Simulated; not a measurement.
**Run report: Cu₂Pd, geometry relaxation (part 1 of 2)**

System: Cu₂Pd (P6/mmm, 3 atoms in the cell).
Method: DFT r2SCAN, scalar-relativistic, plane waves, PAW, no spin polarisation.

The structure was made by swapping elements on the sites of another compound; it need not be a known phase. It belongs to a series of runs on one base structure; here: Li -> Cu on all its sites, cell and atoms relaxed. Figures and captions count atoms from 1; the log counts them from 0 in places.

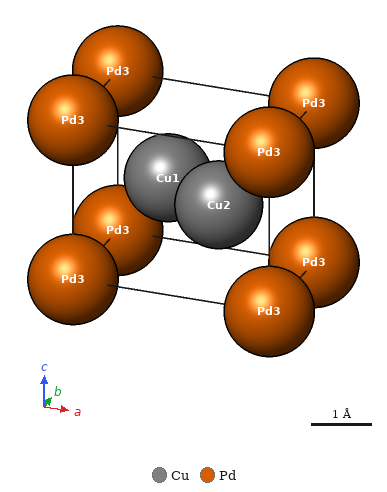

**Figure 1.** The starting structure (spheres-only view of the cell of the calculation, seen slightly off an axis; atoms are numbered from 1 in the order of the input). An atom can appear more than once, as a periodic image.

Results in brief

```csv
quantity,value
outcome,converged
space group (tolerance 0.01 Å),P6/mmm (191)
electrons treated,56
free energy,−20248.3466 eV
Fermi energy,17.470 eV
gap on the k-point mesh,none (metallic)
pressure,−0.05 GPa
final volume,38.46 Å³
largest force (length of the vector) at the end,under 0.001 eV/Å
final cell,"a = 4.115 Å, b = 4.115 Å, c = 2.623 Å, α = 90.00°, β = 90.00°, γ = 120.00°"
hardware,"1 thread of Arm Neoverse V1, 24 GiB of memory available, shared host"
wall time,37 s
peak memory,0.45 GiB
```

The input
```yaml
crystal:
  lattice:
    - [4.2859645924, 0.0, 0.0]
    - [-2.1429822962, 3.7117542167, 0.0]
    - [0.0, 0.0, 2.7136025401]
  atoms:
    - { symbol: Cu, position: [0.3333333333, 0.6666666667, 0.5] }
    - { symbol: Cu, position: [0.6666666667, 0.3333333333, 0.5] }
    - { symbol: Pd, position: [0.0, 0.0, 0.0] }
basis:
  ecutwfc: 500
kpoints:
  mp_grid: { grid: [6, 6, 8] }
hamiltonian:
  xc: r2scan
scf:
  occupations: { method: gaussian, width: 0.1 }
output:
  forces: true
  stress: true
  eigenvalues: true
relax:
  adjacent_minimum: "off"
  f_tol: 0.05
  max_steps: 60
  cell: { stress_tol: 0.5 }
```

Command:
```bash
dft run input.yaml --threads 1 --pin off --max-ram 2560MiB --backend cpu --events-out ev --progress --plain --runs-dir out
```

Log
```
Engine: dft, aarch64-unknown-linux-gnu
Pseudopotentials: kind: paw
Pseudopotential: Cu, paw, valence charge 19, recommended cutoff 500 eV (meta_gga), Cu.paw
Pseudopotential: Pd, paw, valence charge 18, recommended cutoff 500 eV (meta_gga), Pd.paw
Functional definition: r2SCAN
  parameter k0 = 0.174
  parameter k1 = 0.065
  parameter a1 = 4.9479
  exchange = r2scan_x(k0 = k0, k1 = k1, a1 = a1)
  correlation = r2scan_c
Crystal: 3 atoms, lattice volume = 43.169 Å³
Basis set: ecut = 500 eV, 1095 PW (Γ), exchange–correlation on 128×128×80 points (64 copies of the dense FFT grid, shifted against one another)
Bands: 34, of which v1, the nominal top of the filled ones, is band 28 counted from 1 (27 counted from 0)
Symmetry: 24 space group operations
Space group: P6/mmm (ITA 191), of the structure as read, at distance tolerance 3.5e-5 Å
k-points: 35 of 288
Non-local potential: Cu, projectors of the file, l = 0: 3, l = 1: 2, l = 2: 3, l = 3: 1
Non-local potential: Pd, projectors of the file, l = 0: 2, l = 1: 2, l = 2: 2, l = 3: 1
PAW form: soft (Blöchl's): semilocal exchange-correlation on the pseudo side does not see the compensation charge
PAW frozen core: Cu, regenerated for the run's functional (the file was generated under x = pbe(κ = 0.804, μ = 0.2195149727645171), c = pbe(β = 0.06672455060314922))
PAW frozen core: Pd, regenerated for the run's functional (the file was generated under x = pbe(κ = 0.804, μ = 0.2195149727645171), c = pbe(β = 0.06672455060314922))
PAW one-centre angular grid: Cu, 590 points (default); XC on 160 Gauss nodes
PAW one-centre angular grid: Pd, 590 points (default); XC on 160 Gauss nodes
Initial density: superposition of atomic densities (neutral atoms: chi_scale 0, normalization atom), corrected by the library's trained network
Initial wavefunctions: pseudopotential atomic-orbital guess
Functional: x = r2scan, c = r2scan; τ floored in thin density (d = 2e-4 eV/Å³)
SCF iter   1: F=—  HF=-20248.165445 eV  |F-HF|=—  |Δ(HF+E_count)|=         —  Δρ=4.03e-2  dr2=4.12e-1  dr2_τ=8.86e-3  ethr=1.77e-3  ⟨swp⟩=5.7  Hψ=4496  notcnv=0  defer=3
preconditioner: auto → none  [insulator: Δε(μ)=0.111 eV  Ē_g=9.691 eV  σ=0.100 eV  W_gap=0.51  n_scr=8 (ndim 8)  ℏωp=32.0 eV  f_vac=0.000  D(μ)=1.37/eV (n_scr^D=8)  ε∞_Penn≈11.9]
SCF iter   2: F=—  HF=-20248.280530 eV  |F-HF|=—  |Δ(HF+E_count)|=   1.15e-1  Δρ=5.62e-2  dr2=8.79e-1  dr2_τ=5.09e-3  ethr=7.36e-4  ⟨swp⟩=2.5  Hψ=2469  notcnv=0  defer=47  recentre
SCF iter   3: F=—  HF=-20248.123749 eV  |F-HF|=—  |Δ(HF+E_count)|=   1.57e-1  Δρ=1.85e-2  dr2=1.12e-1  dr2_τ=3.68e-3  ethr=7.36e-4  ⟨swp⟩=2.1  Hψ=2021  notcnv=0  defer=47
SCF iter   4: F=—  HF=-20248.111055 eV  |F-HF|=—  |Δ(HF+E_count)|=   1.27e-2  Δρ=4.96e-3  dr2=5.38e-3  dr2_τ=1.92e-4  ethr=2.00e-4  ⟨swp⟩=2.0  Hψ=1498  notcnv=0  defer=47
SCF iter   5: F=—  HF=-20248.110652 eV  |F-HF|=—  |Δ(HF+E_count)|=   4.03e-4  Δρ=1.91e-3  dr2=1.16e-3  dr2_τ=2.02e-5  ethr=9.61e-6  ⟨swp⟩=2.7  Hψ=2095  notcnv=0  defer=47
SCF iter   6: F=—  HF=-20248.110498 eV  |F-HF|=—  |Δ(HF+E_count)|=   1.54e-4  Δρ=2.46e-4  dr2=1.81e-5  dr2_τ=1.33e-6  ethr=2.08e-6  ⟨swp⟩=2.3  Hψ=1593  notcnv=0  defer=47
SCF iter   7: F=—  HF=-20248.110506 eV  |F-HF|=—  |Δ(HF+E_count)|=   8.06e-6  Δρ=5.07e-5  dr2=9.34e-7  dr2_τ=2.83e-8  ethr=3.23e-8  ⟨swp⟩=2.0  Hψ=1836  notcnv=0  defer=47
SCF iter   8: F=—  HF=-20248.110509 eV  |F-HF|=—  |Δ(HF+E_count)|=   2.18e-6  Δρ=2.04e-5  dr2=1.84e-7  dr2_τ=7.84e-9  ethr=1.67e-9  ⟨swp⟩=2.0  Hψ=1702  notcnv=0  defer=47
SCF iter   9: F=-20248.110509 eV  HF=-20248.110509 eV  |F-HF|=7.20e-10  |Δ(HF+E_count)|=   3.55e-8  Δρ=3.29e-6  dr2=2.53e-9  dr2_τ=5.95e-11  ethr=1.79e-10  ⟨swp⟩=7.7  Hψ=4446  notcnv=0
SCF 1 converged in 9 iterations: F = -20248.110509 eV  dr2 = 2.53e-9
  greatest PAW one-centre occupation: 1.003 electrons in one spin orbital (limit 2), on the Pd atom at site 2 (counted from 0), in its partial waves of l = 0
relax step   1: F+E_penalty+E_count = -20248.11050864 eV  Δ(F+E_penalty+E_count) = +0.000e0 eV  max|allowed force component| = 4.395e-17 eV/Å  Δτ_max = 0.0000 Å  P = -14.137 GPa  Ω = 43.169 Å³  (9 SCF iters, dr2 threshold 1.00e-7 eV, accepted)
Crystal: 3 atoms, lattice volume = 38.476 Å³
Basis set: ecut = 500 eV, 963 PW (Γ), exchange–correlation on 128×128×80 points (64 copies of the dense FFT grid, shifted against one another)
Initial density: handed on by an earlier stage of this run
Initial wavefunctions: those handed on with the density
iter 1 solved again at ethr=9.26e-4 eV; its pass at ethr=3.10e-3 eV (dr2=5.18e-1 eV) is discarded
SCF iter   1: F=—  HF=-20247.632912 eV  |F-HF|=—  |Δ(HF+E_count)|=         —  Δρ=3.53e-2  dr2=5.24e-1  dr2_τ=5.05e-1  ethr=9.26e-4  ⟨swp⟩=1.0  Hψ=5391  notcnv=0
preconditioner: auto → none  [metal: Δε(μ)=0.031 eV  Ē_g=10.425 eV  σ=0.100 eV  W_gap=0.17  n_scr=8 (ndim 8)  ℏωp=33.9 eV  f_vac=0.000  D(μ)=2.52/eV (n_scr^D=26)]
SCF iter   2: F=—  HF=-20248.559766 eV  |F-HF|=—  |Δ(HF+E_count)|=   9.27e-1  Δρ=4.57e-2  dr2=1.03e0  dr2_τ=7.43e-2  ethr=9.26e-4  ⟨swp⟩=3.0  Hψ=2230  notcnv=0
SCF iter   3: F=—  HF=-20248.363189 eV  |F-HF|=—  |Δ(HF+E_count)|=   1.97e-1  Δρ=1.59e-2  dr2=8.10e-2  dr2_τ=1.56e-3  ethr=9.26e-4  ⟨swp⟩=2.0  Hψ=1683  notcnv=0  defer=46
SCF iter   4: F=—  HF=-20248.345099 eV  |F-HF|=—  |Δ(HF+E_count)|=   1.81e-2  Δρ=4.79e-3  dr2=8.05e-3  dr2_τ=5.33e-4  ethr=1.45e-4  ⟨swp⟩=2.0  Hψ=1804  notcnv=0  defer=46
SCF iter   5: F=—  HF=-20248.344853 eV  |F-HF|=—  |Δ(HF+E_count)|=   2.46e-4  Δρ=2.19e-3  dr2=3.03e-3  dr2_τ=1.08e-4  ethr=1.44e-5  ⟨swp⟩=2.0  Hψ=1806  notcnv=0  defer=46
SCF iter   6: F=—  HF=-20248.344576 eV  |F-HF|=—  |Δ(HF+E_count)|=   2.77e-4  Δρ=4.95e-4  dr2=8.46e-5  dr2_τ=5.05e-6  ethr=5.41e-6  ⟨swp⟩=1.7  Hψ=1279  notcnv=0  defer=46
SCF iter   7: F=—  HF=-20248.344654 eV  |F-HF|=—  |Δ(HF+E_count)|=   7.82e-5  Δρ=4.71e-4  dr2=6.52e-5  dr2_τ=4.02e-6  ethr=1.51e-7  ⟨swp⟩=2.0  Hψ=1825  notcnv=0  defer=46
SCF iter   8: F=—  HF=-20248.344655 eV  |F-HF|=—  |Δ(HF+E_count)|=   1.05e-6  Δρ=3.50e-4  dr2=4.34e-5  dr2_τ=1.09e-6  ethr=1.16e-7  ⟨swp⟩=1.0  Hψ=1144  notcnv=0  defer=46
SCF iter   9: F=—  HF=-20248.344651 eV  |F-HF|=—  |Δ(HF+E_count)|=   4.21e-6  Δρ=1.82e-4  dr2=1.31e-5  dr2_τ=3.38e-7  ethr=7.75e-8  ⟨swp⟩=1.0  Hψ=1144  notcnv=0  defer=46
SCF iter  10: F=-20248.344649 eV  HF=-20248.344649 eV  |F-HF|=1.07e-7  |Δ(HF+E_count)|=   2.18e-6  Δρ=1.86e-5  dr2=1.37e-7  dr2_τ=1.90e-9  ethr=5.36e-10  ⟨swp⟩=7.1  Hψ=5437  notcnv=0
SCF 2 converged in 10 iterations: F = -20248.344649 eV  dr2 = 1.37e-7
relax step   2: F+E_penalty+E_count = -20248.34464884 eV  Δ(F+E_penalty+E_count) = -2.341e-1 eV  max|allowed force component| = 1.567e-17 eV/Å  Δτ_max = 0.0000 Å  P = -0.045 GPa  Ω = 38.476 Å³  energy of the carried Pulay correction = +5.467e-3 eV  (10 SCF iters, dr2 threshold 3.00e-7 eV, accepted)
Crystal: 3 atoms, lattice volume = 38.497 Å³
iter 1 solved again at ethr=7.25e-7 eV; its pass at ethr=3.10e-3 eV (dr2=4.06e-4 eV) is discarded
SCF iter   1: F=—  HF=-20248.342103 eV  |F-HF|=—  |Δ(HF+E_count)|=         —  Δρ=1.40e-3  dr2=4.01e-4  dr2_τ=6.44e-3  ethr=7.25e-7  ⟨swp⟩=2.1  Hψ=5942  notcnv=0
preconditioner: auto → none  [metal: Δε(μ)=0.075 eV  Ē_g=10.542 eV  σ=0.100 eV  W_gap=0.37  n_scr=8 (ndim 8)  ℏωp=33.9 eV  f_vac=0.000  D(μ)=2.30/eV (n_scr^D=26)]
SCF iter   2: F=—  HF=-20248.349903 eV  |F-HF|=—  |Δ(HF+E_count)|=   7.80e-3  Δρ=8.20e-4  dr2=1.56e-4  dr2_τ=7.91e-6  ethr=7.15e-7  ⟨swp⟩=2.1  Hψ=2175  notcnv=0
SCF iter   3: F=—  HF=-20248.349886 eV  |F-HF|=—  |Δ(HF+E_count)|=   1.65e-5  Δρ=4.56e-4  dr2=4.89e-5  dr2_τ=1.84e-6  ethr=2.79e-7  ⟨swp⟩=2.0  Hψ=1721  notcnv=0
SCF iter   4: F=—  HF=-20248.349889 eV  |F-HF|=—  |Δ(HF+E_count)|=   2.87e-6  Δρ=3.58e-4  dr2=3.46e-5  dr2_τ=1.16e-6  ethr=8.74e-8  ⟨swp⟩=2.0  Hψ=1677  notcnv=0
SCF iter   5: F=—  HF=-20248.349894 eV  |F-HF|=—  |Δ(HF+E_count)|=   4.86e-6  Δρ=3.13e-4  dr2=4.77e-5  dr2_τ=2.75e-6  ethr=6.18e-8  ⟨swp⟩=2.0  Hψ=1722  notcnv=0
SCF iter   6: F=—  HF=-20248.349889 eV  |F-HF|=—  |Δ(HF+E_count)|=   4.69e-6  Δρ=1.48e-4  dr2=1.02e-5  dr2_τ=1.22e-7  ethr=6.18e-8  ⟨swp⟩=1.0  Hψ=1192  notcnv=0
SCF iter   7: F=—  HF=-20248.349888 eV  |F-HF|=—  |Δ(HF+E_count)|=   9.82e-7  Δρ=3.39e-5  dr2=5.82e-7  dr2_τ=8.36e-9  ethr=1.82e-8  ⟨swp⟩=1.2  Hψ=1204  notcnv=0
SCF iter   8: F=-20248.349888 eV  HF=-20248.349888 eV  |F-HF|=3.32e-9  |Δ(HF+E_count)|=   4.01e-8  Δρ=3.77e-6  dr2=6.25e-9  dr2_τ=1.61e-10  ethr=5.36e-10  ⟨swp⟩=4.0  Hψ=3901  notcnv=0
SCF 3 converged in 8 iterations: F = -20248.349888 eV  dr2 = 6.25e-9
relax step   3: F+E_penalty+E_count = -20248.34988811 eV  Δ(F+E_penalty+E_count) = -5.239e-3 eV  max|allowed force component| = 1.388e-17 eV/Å  Δτ_max = 0.0000 Å  P = -0.111 GPa  Ω = 38.497 Å³  energy of the carried Pulay correction = +5.422e-3 eV  (8 SCF iters, dr2 threshold 3.00e-7 eV, accepted)
Crystal: 3 atoms, lattice volume = 38.462 Å³
iter 1 solved again at ethr=1.92e-7 eV; its pass at ethr=3.10e-3 eV (dr2=1.08e-4 eV) is discarded
SCF iter   1: F=—  HF=-20248.349169 eV  |F-HF|=—  |Δ(HF+E_count)|=         —  Δρ=5.27e-4  dr2=8.02e-5  dr2_τ=9.80e-4  ethr=1.92e-7  ⟨swp⟩=3.0  Hψ=5452  notcnv=0
preconditioner: auto → none  [metal: Δε(μ)=0.107 eV  Ē_g=10.548 eV  σ=0.100 eV  W_gap=0.50  n_scr=8 (ndim 8)  ℏωp=33.9 eV  f_vac=0.000  D(μ)=2.25/eV (n_scr^D=26)]
SCF iter   2: F=—  HF=-20248.350381 eV  |F-HF|=—  |Δ(HF+E_count)|=   1.21e-3  Δρ=4.71e-4  dr2=1.08e-4  dr2_τ=7.43e-6  ethr=1.43e-7  ⟨swp⟩=2.1  Hψ=2174  notcnv=0
SCF iter   3: F=—  HF=-20248.350367 eV  |F-HF|=—  |Δ(HF+E_count)|=   1.36e-5  Δρ=2.82e-4  dr2=2.72e-5  dr2_τ=1.11e-6  ethr=1.43e-7  ⟨swp⟩=2.0  Hψ=1701  notcnv=0
SCF iter   4: F=—  HF=-20248.350365 eV  |F-HF|=—  |Δ(HF+E_count)|=   2.60e-6  Δρ=1.32e-4  dr2=3.62e-6  dr2_τ=2.06e-7  ethr=4.86e-8  ⟨swp⟩=2.3  Hψ=1536  notcnv=0
SCF iter   5: F=—  HF=-20248.350365 eV  |F-HF|=—  |Δ(HF+E_count)|=   4.29e-7  Δρ=7.47e-5  dr2=1.09e-6  dr2_τ=9.15e-8  ethr=6.47e-9  ⟨swp⟩=2.6  Hψ=1724  notcnv=0
SCF iter   6: F=-20248.350365 eV  HF=-20248.350365 eV  |F-HF|=3.05e-8  |Δ(HF+E_count)|=   2.90e-7  Δρ=2.58e-5  dr2=1.25e-7  dr2_τ=8.65e-9  ethr=5.36e-10  ⟨swp⟩=3.0  Hψ=4292  notcnv=0
SCF 4 converged in 6 iterations: F = -20248.350365 eV  dr2 = 1.25e-7
relax step   4: F+E_penalty+E_count = -20248.35036536 eV  Δ(F+E_penalty+E_count) = -4.772e-4 eV  max|allowed force component| = 2.833e-17 eV/Å  Δτ_max = 0.0000 Å  P = +0.062 GPa  Ω = 38.462 Å³  energy of the carried Pulay correction = +5.457e-3 eV  (6 SCF iters, dr2 threshold 3.00e-7 eV, accepted)
Initial wavefunctions: pseudopotential atomic-orbital guess (no wavefunctions were taken with the density)
iter 1 solved again at ethr=2.02e-8 eV; its pass at ethr=3.10e-3 eV (dr2=1.13e-5 eV) is discarded
```
